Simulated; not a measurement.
# The cluster Li₃N: inputs that go wrong

2 inputs were typed for the cluster Li₃N. Each is run as it stands; the log then has to tell whether the result can be used.

Computed with an electronic-structure code, Gaussian basis. Level: the settings change from run to run.

1 further run of the same task is left out (set aside as unsound or not needed). Runs told in other sessions of the task aren't counted.

### Step 1. The geometry

An earlier PBE0-D4 in a triple-zeta def2 set relaxation fixed the geometry.

4 atoms, charge 0, spin multiplicity 1.

Atoms are counted from 1 here; the program's logs count them from 0.

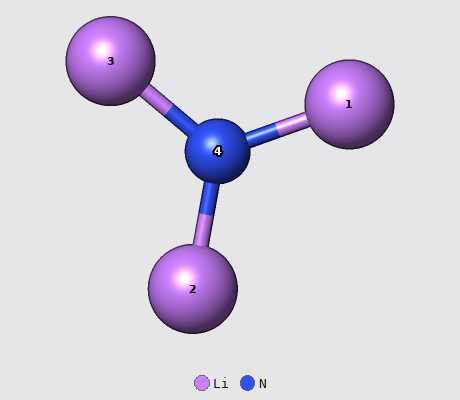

The geometry (lithium purple, nitrogen blue); atoms are numbered from 1 in the order of the file.

### Step 2. Try 1

Contents of in.yaml:

```yaml
crystal:
  periodic: [false, false, false]
  atoms:
    - {symbol: Li, position_ang: [-1.393379, 0.577849, -1.611287]}
    - {symbol: Li, position_ang: [-1.393379, 0.277849, -1.611287]}
    - {symbol: Li, position_ang: [2.110421, 0.169976, -0.363715]}
    - {symbol: N, position_ang: [0.000805, -0.019301, -0.003922]}
basis:
  gaussian: {orbitals: 6-31G}
hamiltonian: {xc: {name: B3LYP5}}
scf: {omitted_lower_state_checks: [starts]}
```

Launch:

```sh
$ dft run in.yaml --threads 4 --pin off --events-out ev --progress --plain --max-ram 3916MiB
```

Standard output:

```text
Functional definition: B3LYP5
  name "B3LYP5"
  cite "Stephens, Devlin, Chabalowski & Frisch, J. Phys. Chem. 98, 11623 (1994) doi:10.1021/j100096a001"
  cite "Becke, Phys. Rev. A 38, 3098 (1988) doi:10.1103/PhysRevA.38.3098"
  cite "Lee, Yang & Parr, Phys. Rev. B 37, 785 (1988) doi:10.1103/PhysRevB.37.785"
  cite "Vosko, Wilk & Nusair, Can. J. Phys. 58, 1200 (1980) doi:10.1139/p80-159"
  parameter a0 = 0.2
  parameter ax = 0.72
  parameter ac = 0.81
  exchange = (1 - a0 - ax)*slater_x + ax*b88_x + a0*exact_x
  correlation = (1 - ac)*vwn5_c + ac*lyp_c
these checks for a lower state are left out or cut short: starts
508 factors; integrals over basis functions are off by at most 1.1e-4 eV
mean field evaluation 1: about -1895.8683 eV, gradient 9.6e1 eV
mean field evaluation 2: about -1701.5741 eV, gradient 1.2e2 eV
mean field evaluation 4: about -1869.2296 eV, gradient 1.3e2 eV
mean field evaluation 8: about -1923.7320 eV, gradient 1.0e0 eV
mean field evaluation 16: about -1922.5028 eV, gradient 3.4e-5 eV
a density is far from that of the atoms, so the factors are made again for it
543 factors; integrals over basis functions are off by at most 4.0e-5 eV
mean field -1922.50275326 eV, -70.6506730632 hartree, gradient 3.8e-5 eV, S^2 0.000000; 0 other end points of the search recorded, 1 dependent functions left out
reference -1922.50296322 eV, -70.6506807791 hartree; 8, 8 occupied and 27, 27 virtual orbitals, 543 factors
Total energy: -1922.50296322 eV, -70.6506807791 hartree
Checks for a lower state left out: starts
```

It took 0.75 s on 4 threads of Arm Neoverse V1, shared host.

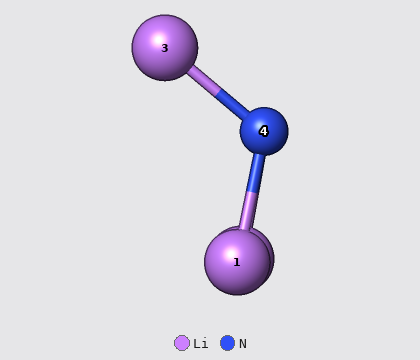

The geometry of this input.

Diagnosis: It ended without an error, which proves nothing about the input. One atom was put on top of another. The shortest distance is 0.30 Å (Li1–Li2), against 1.72 Å in the relaxed molecule. Besides, all distances are scaled by about 1.25, so the whole geometry has to be restored. Its coordinates are also moved off the relaxed structure (shortest distance 0.30 Å, against 1.72 Å), and have to be restored too. Its energy is no property of the relaxed molecule. Cure: restore the atom's position.

### Step 3. Try 2

Contents of in.yaml:

```yaml
crystal:
  periodic: [false, false, false]
  atoms:
    - {symbol: Li, position_ang: [-0.602981, -0.359960, 1.662286]}
    - {symbol: Li, position_ang: [-1.170439, 0.233393, -1.353481]}
    - {symbol: Li, position_ang: [1.772753, 0.142780, -0.305521]}
    - {symbol: N, position_ang: [0.000676, -0.016213, -0.003294]}
basis:
  gaussian: {orbitals: LANL2DZ, nuclear_model: gaussian}
total_charge: -1
magnetization: {spin_polarized: true, initial_magnetization: 1}
hamiltonian: {xc: {name: B3LYP}, dispersion: d3bj, pseudopotentials: {relativity: scalar}}
scf: {omitted_lower_state_checks: [starts]}
output: {forces: true}
```

The command is unchanged.

Standard output:

```text
Error: <dir> can't be read: No such file or directory (os error 2)
```

Wall time 0.05 s (4 threads of Arm Neoverse V1, shared host).

What is wrong: The run ended at the input check. The line that matters: «<dir> can't be read: No such file or directory (os error 2)» The program finds no basis under the name given. What to do: choose a basis that the program's library holds for every element. The input also asks for charge -1 and multiplicity 2, not those of the species named; set them back first. Its coordinates are also moved off the relaxed structure.

### Step 4. Summary

| try | level | ended | cause | time |
| --- | --- | --- | --- | --- |
| 1 | B3LYP5/6-31G | converged | one atom was put on top of another | 0.75 s |
| 2 | B3LYP/LANL2DZ | refused | the program finds no basis under the name given | 0.05 s |

In words: 1 converged, 1 refused. A refusal costs next to no computing time. The dangerous case is the input that converges on a wrong geometry, charge, spin, basis or grid: often only a look at the input shows it.
